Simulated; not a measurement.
# ScHO₂: electron bands

ScHO₂, trigonal, space group R3̄m (No. 166), a = 3.178 Å and c = 13.405 Å. The plot shows bands taken from an r²SCAN calculation by the program (a plane-wave cutoff of 500 eV and 9 × 9 × 9 k-points). Dots are the computed points. Zero is the top of the valence band.

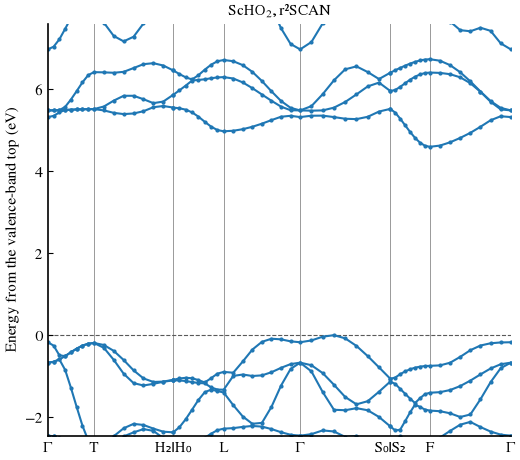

Along this path the valence-band top lies between Γ and S₀ (about 37 % of the way from Γ) and the conduction-band bottom at F. That makes an indirect gap of 4.60 eV. Vertical transitions start at 5.31 eV, between Γ and F (about 50 % of the way from Γ). The structure is taken as given: this run doesn't tell whether it is the form that the compound takes at room conditions.

| point | highest filled (eV) | lowest empty (eV) | difference (eV) |
| --- | --- | --- | --- |
| Γ | −0.17 | 5.33 | 5.50 |
| T | −0.19 | 5.52 | 5.71 |
| H₂ | −1.09 | 5.56 | 6.65 |
| H₀ | −1.09 | 5.56 | 6.65 |
| L | −0.90 | 4.98 | 5.88 |
| S₀ | −1.06 | 5.53 | 6.59 |
| S₂ | −1.06 | 5.53 | 6.59 |
| F | −0.75 | 4.60 | 5.35 |

Run times and hardware (r2SCAN+D3(BJ), ScHO2, 4 atoms, k-mesh 9×9×9, cutoff 500 eV), all on 2 threads of Arm Neoverse V1, shared host:

| run | dense mesh | wall time |
| --- | --- | --- |
| SCF | – | 4.4 s |
| SCF, dense-mesh levels and bands, from a saved state | 15×15×15 | 12 s |
